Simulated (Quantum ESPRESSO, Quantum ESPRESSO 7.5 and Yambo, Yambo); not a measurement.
## MoS2 (2H monolayer): G0W0 with Yambo, start to end

Aim: the G0W0 gap of MoS2 (2H monolayer) on PBE, step by step.

Calculated with Quantum ESPRESSO 7.5 and Yambo 5.3.0; PBE and many-body steps on it, plane waves.

**The experiments to reproduce.**

- Gap 2.16 ± 0.02 eV: quasiparticle gap from STS, corrected for modulation broadening; scanning tunnelling spectroscopy; 5 K; monolayer (CVD-grown monolayer on epitaxial graphene) on epitaxial graphene on SiC (“Quantum-Confined Electronic States arising from Moir'e Pattern of MoS2-WSe2 Hetero-bilayers”, 2017, arxiv:1712.00116).

- Gap 2.18 ± 0.005 eV: quasiparticle gap at K, A series, from Rydberg series fit; photocurrent spectroscopy with Keldysh exciton fit; 5 K; monolayer (hBN-encapsulated monolayer phototransistor) (“Excitons, trions and Rydberg states in monolayer MoS2 revealed by low temperature photocurrent spectroscopy”, 2020, arxiv:2004.02526).

- Gap 2.7 ± 0.01 eV: quasiparticle gap at K, electron density 1.8e12 cm-2; photoluminescence excitation spectroscopy; 80 K; monolayer on SiO2/Si (“Optically discriminating carrier-induced quasiparticle band gap and exciton energy renormalization in monolayer MoS2”, 2017, arxiv:1712.00820).

- Gap 1.87 eV: optical (excitonic) direct gap, PL peak; photoluminescence; 300 K; monolayer (exfoliated single layer on SiO2/Si) (“Strong interlayer coupling in van der Waals heterostructures built from single-layer chalcogenides”, 2014, arxiv:1403.3754).

- Gap 1.9466 ± 0.0006 eV: optical gap, A:1s exciton energy; sum frequency generation spectroscopy; monolayer (exfoliated monolayer encapsulated in hBN on SiO2/Si, low temperature) (“3D hydrogen-like screening effect on excitons in hBN-encapsulated monolayer transition metal dichalcogenides”, 2024, pmc:11549476).

This is a selection; 32 further reports are not listed.

## (1) The structure

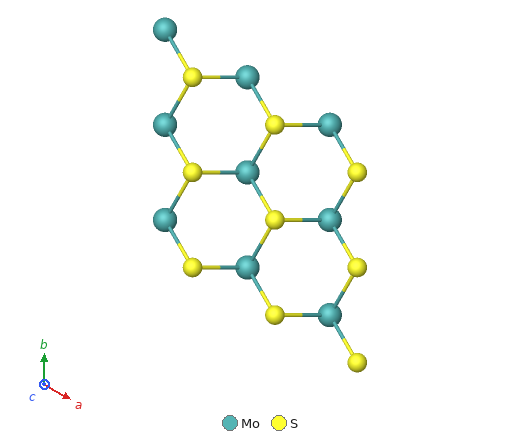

The cell as given, from above (molybdenum teal, sulfur yellow). 3×3×1 cells are drawn.

The cell holds 3 atoms: 1 Mo and 2 S. Its edges and angles: a = 3.185 Å, b = 3.185 Å, c = 16.000 Å, α = 90.0°, β = 90.0°, γ = 120.0°. Vacuum lies along c.

The structure was relaxed with PBE. The runs that relaxed it are not among those shown.

## (2) Ground state

This step: Quantum ESPRESSO 7.5; DFT, PBE, plane waves, norm-conserving pseudopotentials.

The ground-state density comes first.

pw.in reads:

```
&control
  calculation = 'scf'
  prefix = 'x'
  outdir = 'o'
  pseudo_dir = 'pseudo'
/
&system
  ibrav = 0
  nat = 3
  ntyp = 2
  ecutwfc = 72.0
  nbnd = 18
  force_symmorphic = .true.
/
&electrons
  conv_thr = 1e-10
  electron_maxstep = 80
  mixing_beta = 0.5
/
ATOMIC_SPECIES
  Mo 95.95 Mo.upf
  S 32.06 S.upf
CELL_PARAMETERS angstrom
  3.1851871491 0.0000000002 0.0000000000
  -1.5925935747 2.7584529868 0.0000000000
  0.0000000000 0.0000000000 16.0000000000
ATOMIC_POSITIONS crystal
  Mo 0.3333333333 0.6666666667 0.5000000000
  S 0.6666666667 0.3333333333 0.5976878827
  S 0.6666666667 0.3333333333 0.4023121173
K_POINTS automatic
  12 12 1 0 0 0
```

Command:

```console
$ OMP_NUM_THREADS=1 mpirun -n 8 pw.x -nk 8 -in pw.in > pw.out
```

Output:

```text
Program PWSCF v.7.5 starts

     This program is part of the open-source Quantum ESPRESSO suite
     for quantum simulation of materials; please cite
         "P. Giannozzi et al., J. Phys.:Condens. Matter 21 395502 (2009);
         "P. Giannozzi et al., J. Phys.:Condens. Matter 29 465901 (2017);
         "P. Giannozzi et al., J. Chem. Phys. 152 154105 (2020);
     in publications or presentations arising from this work. More details at
     Message from routine setup:
     using ibrav=0 with symmetry is DISCOURAGED, use correct ibrav instead

     G-vector sticks info

     bravais-lattice index     =            0
     lattice parameter (alat)  =       6.0191  a.u.
     unit-cell volume          =     948.6743 (a.u.)^3
     number of atoms/cell      =            3
     number of atomic types    =            2
     number of electrons       =        26.00
     number of Kohn-Sham states=           18
     kinetic-energy cutoff     =      72.0000  Ry
     charge density cutoff     =     288.0000  Ry
     scf convergence threshold =      1.0E-10
     mixing beta               =       0.5000
     number of iterations used =            8  plain     mixing
     Exchange-correlation= PBE
                           (   1   4   3   4   0   0   0)

     celldm(1)=   6.019131  celldm(2)=   0.000000  celldm(3)=   0.000000
     celldm(4)=   0.000000  celldm(5)=   0.000000  celldm(6)=   0.000000

     crystal axes: (cart. coord. in units of alat)
               a(1) = (   1.000000   0.000000   0.000000 )
               a(2) = (  -0.500000   0.866025   0.000000 )
               a(3) = (   0.000000   0.000000   5.023253 )

     reciprocal axes: (cart. coord. in units 2 pi/alat)
               b(1) = (  1.000000  0.577350 -0.000000 )
               b(2) = ( -0.000000  1.154701  0.000000 )
               b(3) = (  0.000000 -0.000000  0.199074 )
     Pseudo is Norm-conserving + core correction, Zval = 14.0
     Generated using ONCVPSP code by D. R. Hamann
     Using radial grid of 1640 points,  6 beta functions with:
     Pseudo is Norm-conserving + core correction, Zval =  6.0
     Generated using ONCVPSP code by D. R. Hamann
     Using radial grid of 1146 points,  6 beta functions with:
     Mo               14.00    95.95000     Mo( 1.00)
     S                 6.00    32.06000     S ( 1.00)

     12 Sym. Ops. (no inversion) found

   Cartesian axes

     site n.     atom                  positions (alat units)
         1        Mo     tau(   1) = (  -0.0000000   0.5773503   2.5116264  )
         2        S      tau(   2) = (   0.5000000   0.2886751   3.0023373  )
         3        S      tau(   3) = (   0.5000000   0.2886751   2.0209154  )

     number of k points=    19
                       cart. coord. in units 2pi/alat
        k(    1) = (   0.0000000   0.0000000   0.0000000), wk =   0.0138889
        k(    2) = (  -0.0000000   0.0962250   0.0000000), wk =   0.0833333
        k(    3) = (  -0.0000000   0.1924501   0.0000000), wk =   0.0833333
        k(    4) = (  -0.0000000   0.2886751   0.0000000), wk =   0.0833333
        k(    5) = (  -0.0000000   0.3849002   0.0000000), wk =   0.0833333
        k(    6) = (  -0.0000000   0.4811252   0.0000000), wk =   0.0833333
        k(    7) = (   0.0000000  -0.5773503   0.0000000), wk =   0.0416667
        k(    8) = (   0.0833333   0.1443376   0.0000000), wk =   0.0833333
        k(    9) = (   0.0833333   0.2405626   0.0000000), wk =   0.1666667
        k(   10) = (   0.0833333   0.3367877   0.0000000), wk =   0.1666667
     [... 7 further rows ...]
        k(   18) = (   0.2500000   0.5292377   0.0000000), wk =   0.1666667
        k(   19) = (   0.3333333   0.5773503   0.0000000), wk =   0.0277778

     Dense  grid:    78259 G-vectors     FFT dimensions: (  36,  36, 180)

     Initial potential from superposition of free atoms

     starting charge      25.9985, renormalised to      26.0000
     Starting wfcs are   18 randomized atomic wfcs

     per-process dynamical memory:    63.2 Mb

     Self-consistent Calculation

     iteration #  1     ecut=    72.00 Ry     beta= 0.50

     total energy              =    -184.69587109 Ry
     estimated scf accuracy    <       0.45780964 Ry

     iteration #  2     ecut=    72.00 Ry     beta= 0.50

     total energy              =    -184.63427781 Ry
     estimated scf accuracy    <       1.82619956 Ry

     iteration #  3     ecut=    72.00 Ry     beta= 0.50

     total energy              =    -184.89602974 Ry
     estimated scf accuracy    <       0.02980201 Ry

     iteration #  4     ecut=    72.00 Ry     beta= 0.50

     total energy              =    -184.89933184 Ry
     estimated scf accuracy    <       0.00150218 Ry

     iteration #  5     ecut=    72.00 Ry     beta= 0.50

     total energy              =    -184.89966110 Ry
     estimated scf accuracy    <       0.00010753 Ry

     iteration #  6     ecut=    72.00 Ry     beta= 0.50

     total energy              =    -184.89967228 Ry
     estimated scf accuracy    <       0.00000459 Ry

     iteration #  7     ecut=    72.00 Ry     beta= 0.50

     total energy              =    -184.89967387 Ry
     estimated scf accuracy    <       0.00000285 Ry

     iteration #  8     ecut=    72.00 Ry     beta= 0.50

     total energy              =    -184.89967438 Ry
     estimated scf accuracy    <       0.00000019 Ry

     iteration #  9     ecut=    72.00 Ry     beta= 0.50

     total energy              =    -184.89967440 Ry
     estimated scf accuracy    <       0.00000006 Ry

     iteration # 10     ecut=    72.00 Ry     beta= 0.50

     total energy              =    -184.89967440 Ry
     estimated scf accuracy    <          4.3E-09 Ry

     iteration # 11     ecut=    72.00 Ry     beta= 0.50

     total energy              =    -184.89967440 Ry
     estimated scf accuracy    <          6.3E-10 Ry

     iteration # 12     ecut=    72.00 Ry     beta= 0.50

     End of self-consistent calculation

          k = 0.0000 0.0000 0.0000 (  9735 PWs)   bands (ev):

   -60.6249 -34.7609 -34.5546 -34.5546 -13.8097 -12.5096  -5.3276  -2.3418
    -2.3418  -1.4985  -1.2395  -1.2395   0.2653   3.0177   3.0177   3.2627
     3.2627   5.6114

          k =-0.0000 0.0962 0.0000 (  9746 PWs)   bands (ev):

   -60.6225 -34.7560 -34.5799 -34.5604 -13.7079 -12.4677  -5.2111  -2.5693
    -2.2353  -1.9914  -1.4018  -0.9034   0.2130   2.8848   2.9881   3.1479
     3.1959   5.7914

          k =-0.0000 0.1925 0.0000 (  9742 PWs)   bands (ev):

   -60.6157 -34.7426 -34.6484 -34.5761 -13.4186 -12.3487  -4.9179  -3.0920
    -2.6360  -1.9382  -1.7845  -0.8120  -0.0215   2.5605   2.8317   2.8806
     3.6046   6.2089

          k =-0.0000 0.2887 0.0000 (  9784 PWs)   bands (ev):

     [... further k-points ...]

     highest occupied, lowest unoccupied level (ev):     0.2653    1.9227

!    total energy              =    -184.89967440 Ry
     estimated scf accuracy    <          1.5E-11 Ry

     The total energy is the sum of the following terms:
     one-electron contribution =    -790.89231626 Ry
     hartree contribution      =     396.98429340 Ry
     xc contribution           =     -33.33664107 Ry
     ewald contribution        =     242.34498952 Ry

     convergence has been achieved in  12 iterations

     XML data file, charge density, pseudopotentials, collected wavefunctions

=------------------------------------------------------------------------------=
   JOB DONE.
=------------------------------------------------------------------------------=
```

The job ended after 20 s (8 MPI ranks of Arm Neoverse V1, shared host; peak memory 0.8 GiB; 2.6 min of CPU time).

Numbers from this step:

```yaml
total_energy: -2515.6882 eV
gap: 1.657 eV
k_of_the_valence_top: 0, 0, 0
k_of_the_conduction_bottom: 0.3333, 0.3333, 0
least_direct_gap: 1.676 eV
```

The gap is indirect, with the least direct gap 0.018 eV higher.

## (3) Bands along the symmetry lines

Levels along a band path, at the cheap level, show where the edges lie and whether the meshes to come will hold them.

pw.in reads:

```
&control
  calculation = 'bands'
  prefix = 'x'
  outdir = 'o'
  pseudo_dir = 'pseudo'
/
&system
  ibrav = 0
  nat = 3
  ntyp = 2
  ecutwfc = 72.0
  nbnd = 19
  force_symmorphic = .true.
/
&electrons
  conv_thr = 1e-9
  electron_maxstep = 80
  diago_full_acc = .true.
  diago_thr_init = 5e-6
/
ATOMIC_SPECIES
  Mo 95.95 Mo.upf
  S 32.06 S.upf
CELL_PARAMETERS angstrom
  3.1851871491 0.0000000002 0.0000000000
  -1.5925935747 2.7584529868 0.0000000000
  0.0000000000 0.0000000000 16.0000000000
ATOMIC_POSITIONS crystal
  Mo 0.3333333333 0.6666666667 0.5000000000
  S 0.6666666667 0.3333333333 0.5976878827
  S 0.6666666667 0.3333333333 0.4023121173
K_POINTS crystal
  25
  0.00000000 0.00000000 0.00000000 1
  0.06250000 0.00000000 0.00000000 1
  0.12500000 0.00000000 0.00000000 1
  0.18750000 0.00000000 0.00000000 1
  0.25000000 0.00000000 0.00000000 1
  0.31250000 0.00000000 0.00000000 1
  0.37500000 0.00000000 0.00000000 1
  0.43750000 0.00000000 0.00000000 1
  0.50000000 0.00000000 0.00000000 1
  0.47916667 0.04166667 0.00000000 1
  0.45833333 0.08333333 0.00000000 1
  0.43750000 0.12500000 0.00000000 1
  0.41666666 0.16666666 0.00000000 1
  0.39583333 0.20833333 0.00000000 1
  0.37500000 0.25000000 0.00000000 1
  0.35416666 0.29166666 0.00000000 1
  0.33333333 0.33333333 0.00000000 1
  0.29166666 0.29166666 0.00000000 1
  0.25000000 0.25000000 0.00000000 1
  0.20833333 0.20833333 0.00000000 1
  0.16666666 0.16666666 0.00000000 1
  0.12500000 0.12500000 0.00000000 1
  0.08333333 0.08333333 0.00000000 1
  0.04166667 0.04166667 0.00000000 1
  0.00000000 0.00000000 0.00000000 1
```

Output:

```text
[banner, memory and clock lines left out]
Program PWSCF v.7.5 starts

     Atomic positions and unit cell read from directory:
     o/x.save/

     Message from routine setup:
     using ibrav=0 with symmetry is DISCOURAGED, use correct ibrav instead

     G-vector sticks info

     bravais-lattice index     =            0
     lattice parameter (alat)  =       6.0191  a.u.
     unit-cell volume          =     948.6743 (a.u.)^3
     number of atoms/cell      =            3
     number of atomic types    =            2
     number of electrons       =        26.00
     number of Kohn-Sham states=           19
     kinetic-energy cutoff     =      72.0000  Ry
     charge density cutoff     =     288.0000  Ry
     Exchange-correlation= PBE
                           (   1   4   3   4   0   0   0)

     celldm(1)=   6.019131  celldm(2)=   0.000000  celldm(3)=   0.000000
     celldm(4)=   0.000000  celldm(5)=   0.000000  celldm(6)=   0.000000

     crystal axes: (cart. coord. in units of alat)
               a(1) = (   1.000000   0.000000   0.000000 )
               a(2) = (  -0.500000   0.866025   0.000000 )
               a(3) = (   0.000000   0.000000   5.023253 )

     reciprocal axes: (cart. coord. in units 2 pi/alat)
               b(1) = (  1.000000  0.577350 -0.000000 )
               b(2) = ( -0.000000  1.154701  0.000000 )
               b(3) = (  0.000000 -0.000000  0.199074 )
     Pseudo is Norm-conserving + core correction, Zval = 14.0
     Generated using ONCVPSP code by D. R. Hamann
     Using radial grid of 1640 points,  6 beta functions with:
     Pseudo is Norm-conserving + core correction, Zval =  6.0
     Generated using ONCVPSP code by D. R. Hamann
     Using radial grid of 1146 points,  6 beta functions with:
     Mo               14.00    95.95000     Mo( 1.00)
     S                 6.00    32.06000     S ( 1.00)

     12 Sym. Ops. (no inversion) found

   Cartesian axes

     site n.     atom                  positions (alat units)
         1        Mo     tau(   1) = (  -0.0000000   0.5773503   2.5116264  )
         2        S      tau(   2) = (   0.5000000   0.2886751   3.0023373  )
         3        S      tau(   3) = (   0.5000000   0.2886751   2.0209154  )

     number of k points=    25
                       cart. coord. in units 2pi/alat
        k(    1) = (   0.0000000   0.0000000   0.0000000), wk =   0.0800000
        k(    2) = (   0.0625000   0.0360844   0.0000000), wk =   0.0800000
        k(    3) = (   0.1250000   0.0721688   0.0000000), wk =   0.0800000
[...]
[... 13 further rows ...]
        k(   24) = (   0.0416667   0.0721688   0.0000000), wk =   0.0800000
        k(   25) = (   0.0000000   0.0000000   0.0000000), wk =   0.0800000

     Dense  grid:    78259 G-vectors     FFT dimensions: (  36,  36, 180)

     The potential is recalculated from file :
     o/x.save/charge-density

     Starting wfcs are   18 randomized atomic wfcs +    1 random wfcs

     Band Structure Calculation

     End of band structure calculation

          k = 0.0000 0.0000 0.0000 (  9735 PWs)   bands (ev):

   -60.6250 -34.7610 -34.5547 -34.5547 -13.8097 -12.5097  -5.3277  -2.3418
    -2.3418  -1.4985  -1.2395  -1.2395   0.2653   3.0177   3.0177   3.2627
     3.2627   5.6114   6.0381

          k = 0.0625 0.0361 0.0000 (  9744 PWs)   bands (ev):

   -60.6236 -34.7582 -34.5691 -34.5580 -13.7522 -12.4859  -5.2611  -2.4737
[...]
3.1963   5.7183   6.1137

          k = 0.1250 0.0722 0.0000 (  9746 PWs)   bands (ev):

[...]
3.3858   5.9766   6.3355

[...]
k = 0.0417 0.0722 0.0000 (  9735 PWs)   bands (ev):

[...]
3.1734   5.7506   6.1387

          k = 0.0000 0.0000 0.0000 (  9735 PWs)   bands (ev):

   -60.6250 -34.7610 -34.5547 -34.5547 -13.8097 -12.5097  -5.3277  -2.3418
    -2.3418  -1.4985  -1.2395  -1.2395   0.2653   3.0177   3.0177   3.2627
     3.2627   5.6114   6.0381

     XML data file, pseudopotentials, collected wavefunctions
```

Wall time 9.7 s (8 MPI ranks); peak memory 0.7 GiB.

Numbers from this step:

| Quantity | Value |
| --- | --- |
| gap | 1.657 eV |
| k of the valence top | 0, 0, 0 |
| k of the conduction bottom | 0.3333, 0.3333, 0 |
| least direct gap | 1.676 eV |

The gap is 1.657 eV, as in the run before at this level.

Electronic bands along the path, in eV, zero at the top of the highest filled band:

```tsv
point	band 10	band 11	band 12	band 13	band 14	band 15	band 16	band 17
Γ	-1.76	-1.50	-1.50	0.00	2.75	2.75	3.00	3.00
M	-3.16	-1.86	-0.98	-0.63	2.23	2.74	3.86	4.29
K	-3.55	-2.86	-2.15	-0.02	1.66	3.06	3.53	4.84
Γ	-1.76	-1.50	-1.50	0.00	2.75	2.75	3.00	3.00
```

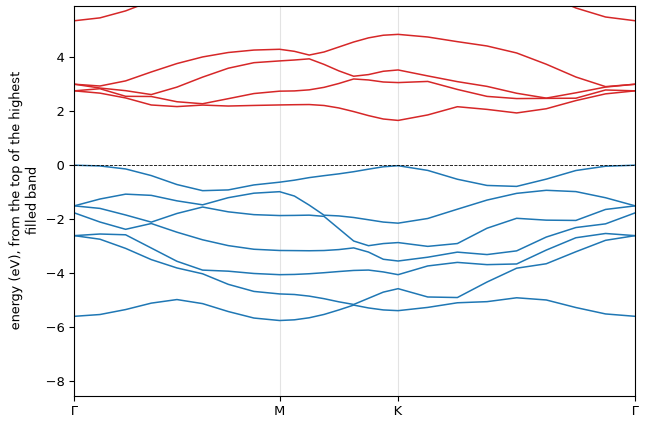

Electronic bands along the path; lines of filled and empty bands in two colours.

(Part 1 of 3 ends here.)

[Paths, hosts, dates, memory and timing lines, banners, echoed tables and standing remarks are left out of the program output.]

[Logs are printed without paths, hosts, clocks, repeated set-up lines and the standing remarks that a program may print on its own settings, such as how far it seeks lower states.]

[Runs of the session that timed out or met a known fault of the program may be left out.]

[Hosts, paths, dates, database ids (printed as entryN), source tags and the programs' standing remarks are cut or masked in the printed files.]
